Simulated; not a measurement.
## Run report: YSi$_{2}$, geometry relaxation (part 1 of 2)

System: YSi$_{2}$ (6 atoms in the cell).
Method: DFT PBE, scalar-relativistic, plane waves, PAW, no spin polarisation.

The structure derives from a Materials Project entry. Figures and captions count atoms from 1; the log counts them from 0 in places.

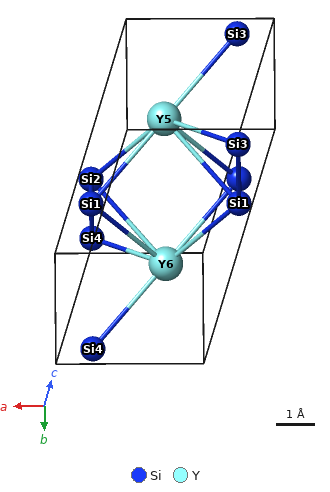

**Figure 1.** The starting structure (ball-and-stick view of the cell of the calculation, seen at an oblique angle; atoms are numbered from 1 in the order of the input). An atom can appear more than once, as a periodic image. Near neighbours in the periodic cell (some may lie outside the picture): Si has 3 Si at 2.34 to 2.41 Å and 6 Y at 3.04 to 3.17 Å; Y has 12 Si at 3.04 to 3.17 Å.

## Results in brief

| quantity | value |
| --- | --- |
| outcome | converged |
| space group (tolerance 0.01 Å) | C2/c (15) |
| electrons treated | 38 |
| free energy | −10243.9222 eV |
| Fermi energy | 10.861 eV |
| gap on the k-point mesh | none (metallic) |
| pressure | 0.32 GPa |
| final volume | 115.21 Å³ |
| largest force (length of the vector) at the end | 0.013 eV/Å |
| final cell | a = 3.998 Å, b = 3.998 Å, c = 7.716 Å, α = 104.58°, β = 104.58°, γ = 90.11° |
| hardware | 4 threads of Arm Neoverse V1, 24 GiB of memory available, shared host |
| wall time | 14 s (CPU time 52 s) |
| peak memory | 0.49 GiB |

## Input file
```yaml
crystal:
  lattice:
    - [2.8069547809, -2.8057499463, 0.0]
    - [2.8069547809, 2.8057499463, 0.0]
    - [-2.7032999449, 0.0, 7.3141669542]
  atoms:
    - { symbol: Si, position: [0.0429954, 0.7914055, 0.58513217] }
    - { symbol: Si, position: [0.9570046, 0.2085945, 0.41486783] }
    - { symbol: Si, position: [0.2085945, 0.9570046, 0.91486783] }
    - { symbol: Si, position: [0.7914055, 0.0429954, 0.08513217] }
    - { symbol: "Y", position: [0.62554272, 0.37445728, 0.75] }
    - { symbol: "Y", position: [0.37445728, 0.62554272, 0.25] }
basis:
  ecutwfc: 420
  ecutrho_ratio: 4
kpoints:
  mp_grid: { grid: [6, 6, 4] }
hamiltonian:
  xc: pbe
scf:
  occupations: { method: gaussian, width: 0.05 }
output:
  forces: true
  stress: true
  eigenvalues: true
relax:
  f_tol: 0.015
  max_steps: 40
  cell: { stress_tol: 0.15, fix: [volume] }
```

Command:
```bash
dft run input.yaml --threads 4 --pin off --max-ram 8192MiB --backend cpu --events-out ev --progress --plain --runs-dir out
```

## Log
```
Engine: dft, aarch64-unknown-linux-gnu
Pseudopotentials: kind: paw
Pseudopotential: Si, paw, valence charge 4, recommended cutoff 420 eV (normal), Si.paw
Pseudopotential: Y, paw, valence charge 11, recommended cutoff 420 eV (normal), Y.paw
Functional definition: PBE
  parameter kappa = 0.804
  parameter beta = 0.06672455060314922
  exchange = pbe_x(kappa = kappa, mu = beta*pi^2/3)
  correlation = pbe_c(beta = beta)
Crystal: 6 atoms, lattice volume = 115.207 Å³
Basis set: ecut = 420 eV, 2239 PW (Γ), exchange–correlation on 54×54×108 points (8 copies of the dense FFT grid, shifted against one another)
Bands: 25, of which v1, the nominal top of the filled ones, is band 19 counted from 1 (18 counted from 0)
Symmetry: 4 space group operations
Space group: C2/c (ITA 15), of the structure as read, at distance tolerance 4.9e-5 Å
k-points: 47 of 144
Non-local potential: Si, projectors of the file, l = 0: 2, l = 1: 2, l = 2: 2
Non-local potential: Y, projectors of the file, l = 0: 3, l = 1: 2, l = 2: 2, l = 3: 1
PAW form: soft (Blöchl's): semilocal exchange-correlation on the pseudo side does not see the compensation charge
PAW one-centre angular grid: Si, 110 points (default); XC on 64 Gauss nodes
PAW one-centre angular grid: Y, 590 points (default); XC on 64 Gauss nodes
Initial density: superposition of atomic densities (neutral atoms: chi_scale 0, normalization atom), corrected by the library's trained network
Initial wavefunctions: pseudopotential atomic-orbital guess
Functional: x = pbe(κ = 0.804, μ = 0.2195149727645171), c = pbe(β = 0.06672455060314922)
SCF iter   1: F=—  HF=-10243.911831 eV  |F-HF|=—  |Δ(HF+E_count)|=         —  Δρ=1.52e-3  dr2=3.15e-3  ethr=1.77e-3  ⟨swp⟩=6.7  Hψ=6089  notcnv=0
preconditioner: auto → Kerker (q_TF=auto, 2.268 Å⁻¹)  [metal: Δε(μ)=0.006 eV  Ē_g=6.699 eV  σ=0.050 eV  W_gap=0.07  n_scr=24 (ndim 8)  ℏωp=16.2 eV  f_vac=0.000  D(μ)=1.98/eV (n_scr^D=12)]
SCF iter   2: F=—  HF=-10243.910221 eV  |F-HF|=—  |Δ(HF+E_count)|=   1.61e-3  Δρ=9.02e-4  dr2=1.20e-3  ethr=8.28e-6  ⟨swp⟩=2.2  Hψ=2247  notcnv=0  defer=4
SCF iter   3: F=—  HF=-10243.910091 eV  |F-HF|=—  |Δ(HF+E_count)|=   1.29e-4  Δρ=1.29e-4  dr2=1.84e-5  ethr=3.16e-6  ⟨swp⟩=2.0  Hψ=1568  notcnv=0  defer=4
SCF iter   4: F=—  HF=-10243.910092 eV  |F-HF|=—  |Δ(HF+E_count)|=   5.25e-7  Δρ=5.10e-5  dr2=2.89e-6  ethr=4.83e-8  ⟨swp⟩=2.6  Hψ=1931  notcnv=0  defer=4
iter 5 did not close the SCF: its close was put off for the readings that it lacked (scf_convergence_deferred on its scf_iter line)
SCF iter   5: F=-10243.910092 eV  HF=-10243.910092 eV  |F-HF|=7.16e-9  |Δ(HF+E_count)|=   3.08e-7  Δρ=6.65e-6  dr2=4.51e-8  ethr=7.59e-9  ⟨swp⟩=2.3  Hψ=1854  notcnv=0  defer=4
SCF iter   6: F=-10243.910092 eV  HF=-10243.910092 eV  |F-HF|=5.46e-10  |Δ(HF+E_count)|=   1.30e-8  Δρ=1.79e-6  dr2=3.42e-9  ethr=1.19e-10  ⟨swp⟩=6.4  Hψ=4579  notcnv=0
SCF 1 converged in 6 iterations: F = -10243.910092 eV  dr2 = 3.42e-9
  greatest PAW one-centre occupation: 0.992 electrons in one spin orbital (limit 2), on the Y atom at site 5 (counted from 0), in its partial waves of l = 0
relax step   1: F+E_penalty+E_count = -10243.91009232 eV  Δ(F+E_penalty+E_count) = +0.000e0 eV  max|allowed force component| = 1.170e-1 eV/Å  Δτ_max = 0.0000 Å  P = +0.441 GPa  Ω = 115.207 Å³  fix = [volume]  reactions: volume +0.441 GPa  (6 SCF iters, dr2 threshold 1.00e-7 eV, accepted)
Basis set: ecut = 420 eV, 2223 PW (Γ), exchange–correlation on 54×54×108 points (8 copies of the dense FFT grid, shifted against one another)
Initial density: handed on by an earlier stage of this run
Initial wavefunctions: those handed on with the density
iter 1 solved again at ethr=1.05e-5 eV; its pass at ethr=3.10e-3 eV (dr2=4.00e-3 eV) is discarded
SCF iter   1: F=—  HF=-10243.919313 eV  |F-HF|=—  |Δ(HF+E_count)|=         —  Δρ=1.52e-3  dr2=3.98e-3  ethr=1.05e-5  ⟨swp⟩=1.3  Hψ=6998  notcnv=0
preconditioner: auto → Kerker (q_TF=auto, 2.268 Å⁻¹)  [metal: Δε(μ)=0.030 eV  Ē_g=6.708 eV  σ=0.050 eV  W_gap=0.32  n_scr=24 (ndim 8)  ℏωp=16.2 eV  f_vac=0.000  D(μ)=1.57/eV (n_scr^D=2)]
SCF iter   2: F=—  HF=-10243.918472 eV  |F-HF|=—  |Δ(HF+E_count)|=   8.41e-4  Δρ=8.97e-4  dr2=1.51e-3  ethr=1.05e-5  ⟨swp⟩=1.0  Hψ=1175  notcnv=0
SCF iter   3: F=—  HF=-10243.917952 eV  |F-HF|=—  |Δ(HF+E_count)|=   5.20e-4  Δρ=1.03e-4  dr2=1.31e-5  ethr=3.97e-6  ⟨swp⟩=2.0  Hψ=1593  notcnv=0
SCF iter   4: F=—  HF=-10243.917955 eV  |F-HF|=—  |Δ(HF+E_count)|=   3.35e-6  Δρ=2.23e-5  dr2=6.06e-7  ethr=3.46e-8  ⟨swp⟩=2.5  Hψ=1938  notcnv=0
SCF iter   5: F=-10243.917956 eV  HF=-10243.917956 eV  |F-HF|=9.62e-10  |Δ(HF+E_count)|=   6.16e-8  Δρ=3.87e-6  dr2=1.91e-8  ethr=1.58e-9  ⟨swp⟩=6.1  Hψ=4865  notcnv=0
SCF 2 converged in 5 iterations: F = -10243.917956 eV  dr2 = 1.91e-8
relax step   2: F+E_penalty+E_count = -10243.91795551 eV  Δ(F+E_penalty+E_count) = -7.863e-3 eV  max|allowed force component| = 9.081e-2 eV/Å  Δτ_max = 0.0255 Å  P = +0.348 GPa  Ω = 115.207 Å³  fix = [volume]  reactions: volume +0.348 GPa  (5 SCF iters, dr2 threshold 6.00e-7 eV, accepted)
Basis set: ecut = 420 eV, 2233 PW (Γ), exchange–correlation on 54×54×108 points (8 copies of the dense FFT grid, shifted against one another)
iter 1 solved again at ethr=5.55e-6 eV; its pass at ethr=3.10e-3 eV (dr2=2.11e-3 eV) is discarded
SCF iter   1: F=—  HF=-10243.921317 eV  |F-HF|=—  |Δ(HF+E_count)|=         —  Δρ=1.42e-3  dr2=2.59e-3  ethr=5.55e-6  ⟨swp⟩=2.0  Hψ=7385  notcnv=0
preconditioner: auto → Kerker (q_TF=auto, 2.268 Å⁻¹)  [metal: Δε(μ)=0.014 eV  Ē_g=6.721 eV  σ=0.050 eV  W_gap=0.16  n_scr=24 (ndim 8)  ℏωp=16.2 eV  f_vac=0.000  D(μ)=1.93/eV (n_scr^D=10)]
SCF iter   2: F=—  HF=-10243.920744 eV  |F-HF|=—  |Δ(HF+E_count)|=   5.73e-4  Δρ=8.54e-4  dr2=9.42e-4  ethr=5.55e-6  ⟨swp⟩=1.0  Hψ=1175  notcnv=0
SCF iter   3: F=—  HF=-10243.920436 eV  |F-HF|=—  |Δ(HF+E_count)|=   3.09e-4  Δρ=8.41e-5  dr2=1.19e-5  ethr=2.48e-6  ⟨swp⟩=2.0  Hψ=1595  notcnv=0
SCF iter   4: F=—  HF=-10243.920430 eV  |F-HF|=—  |Δ(HF+E_count)|=   5.34e-6  Δρ=1.67e-5  dr2=3.98e-7  ethr=1.58e-9  ⟨swp⟩=4.6  Hψ=5793  notcnv=0
SCF iter   5: F=-10243.920430 eV  HF=-10243.920430 eV  |F-HF|=2.73e-11  |Δ(HF+E_count)|=   3.96e-9  Δρ=3.52e-6  dr2=1.64e-8  ethr=1.05e-9  ⟨swp⟩=2.5  Hψ=3975  notcnv=0
SCF 3 converged in 5 iterations: F = -10243.920430 eV  dr2 = 1.64e-8
relax step   3: F+E_penalty+E_count = -10243.92043036 eV  Δ(F+E_penalty+E_count) = -2.475e-3 eV  max|allowed force component| = 1.075e-1 eV/Å  Δτ_max = 0.0091 Å  P = +0.342 GPa  Ω = 115.207 Å³  energy of the carried Pulay correction = -2.097e-18 eV  fix = [volume]  reactions: volume +0.342 GPa  (5 SCF iters, dr2 threshold 6.00e-7 eV, accepted)
Basis set: ecut = 420 eV, 2221 PW (Γ), exchange–correlation on 54×54×108 points (8 copies of the dense FFT grid, shifted against one another)
iter 1 solved again at ethr=1.16e-6 eV; its pass at ethr=3.10e-3 eV (dr2=4.41e-4 eV) is discarded
SCF iter   1: F=—  HF=-10243.922357 eV  |F-HF|=—  |Δ(HF+E_count)|=         —  Δρ=5.91e-4  dr2=5.56e-4  ethr=1.16e-6  ⟨swp⟩=2.4  Hψ=6812  notcnv=0
preconditioner: auto → Kerker (q_TF=auto, 2.268 Å⁻¹)  [metal: Δε(μ)=0.051 eV  Ē_g=6.721 eV  σ=0.050 eV  W_gap=0.45  n_scr=24 (ndim 8)  ℏωp=16.2 eV  f_vac=0.000  D(μ)=1.84/eV (n_scr^D=10)]
SCF iter   2: F=—  HF=-10243.922225 eV  |F-HF|=—  |Δ(HF+E_count)|=   1.32e-4  Δρ=3.44e-4  dr2=1.85e-4  ethr=1.16e-6  ⟨swp⟩=1.3  Hψ=1221  notcnv=0
SCF iter   3: F=—  HF=-10243.922158 eV  |F-HF|=—  |Δ(HF+E_count)|=   6.69e-5  Δρ=3.69e-5  dr2=2.01e-6  ethr=4.86e-7  ⟨swp⟩=2.0  Hψ=1630  notcnv=0
SCF iter   4: F=-10243.922158 eV  HF=-10243.922158 eV  |F-HF|=7.93e-8  |Δ(HF+E_count)|=   3.30e-7  Δρ=9.94e-6  dr2=1.58e-7  ethr=1.58e-9  ⟨swp⟩=6.1  Hψ=4838  notcnv=0
SCF 4 converged in 4 iterations: F = -10243.922158 eV  dr2 = 1.58e-7
relax step   4: F+E_penalty+E_count = -10243.92215766 eV  Δ(F+E_penalty+E_count) = -1.727e-3 eV  max|allowed force component| = 9.136e-3 eV/Å  Δτ_max = 0.0051 Å  P = +0.320 GPa  Ω = 115.207 Å³  energy of the carried Pulay correction = -6.290e-18 eV  fix = [volume]  reactions: volume +0.320 GPa  (4 SCF iters, dr2 threshold 6.00e-7 eV, accepted)
Initial wavefunctions: pseudopotential atomic-orbital guess (no wavefunctions were taken with the density)
iter 1 solved again at ethr=7.58e-8 eV; its pass at ethr=3.10e-3 eV (dr2=2.88e-5 eV) is discarded
SCF iter   1: F=—  HF=-10243.922201 eV  |F-HF|=—  |Δ(HF+E_count)|=         —  Δρ=1.48e-5  dr2=1.69e-7  ethr=7.58e-8  ⟨swp⟩=3.1  Hψ=9262  notcnv=0
preconditioner: auto → Kerker (q_TF=auto, 2.268 Å⁻¹)  [metal: Δε(μ)=0.051 eV  Ē_g=6.721 eV  σ=0.050 eV  W_gap=0.47  n_scr=24 (ndim 8)  ℏωp=16.2 eV  f_vac=0.000  D(μ)=1.85/eV (n_scr^D=10)]
SCF iter   2: F=—  HF=-10243.922201 eV  |F-HF|=—  |Δ(HF+E_count)|=   1.84e-7  Δρ=8.38e-6  dr2=6.04e-8  ethr=4.44e-10  ⟨swp⟩=2.0  Hψ=1750  notcnv=0
SCF iter   3: F=—  HF=-10243.922201 eV  |F-HF|=—  |Δ(HF+E_count)|=   6.96e-8  Δρ=1.30e-6  dr2=1.97e-9  ethr=1.59e-10  ⟨swp⟩=2.0  Hψ=1655  notcnv=0
SCF iter   4: F=-10243.922201 eV  HF=-10243.922201 eV  |F-HF|=9.28e-11  |Δ(HF+E_count)|=  2.89e-10  Δρ=6.23e-7  dr2=4.39e-10  ethr=1.42e-12  ⟨swp⟩=5.7  Hψ=4632  notcnv=0
SCF 5 converged in 4 iterations: F = -10243.922201 eV  dr2 = 4.39e-10
relax step   5: F+E_penalty+E_count = -10243.92220124 eV  Δ(F+E_penalty+E_count) = -4.358e-5 eV  max|allowed force component| = 9.172e-3 eV/Å  Δτ_max = 0.0000 Å  P = +0.321 GPa  Ω = 115.207 Å³  fix = [volume]  reactions: volume +0.321 GPa  stress off target by 3.47e-2 GPa on what of the cell is left free  SCF on the basis re-selected at this cell (its energy is not comparable with the rows above)  (4 SCF iters)
```

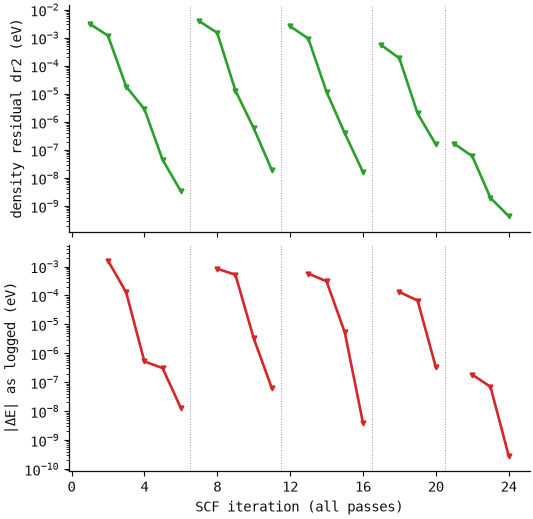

**Figure 2.** Convergence of the self-consistent field: density residual dr2 and size of the energy change against the SCF iteration. The dotted lines part the SCF passes of the relaxation: geometry steps, rejected trials and re-solves on a re-selected basis. The 5 passes take 4 to 6 iterations each, 24 in all.
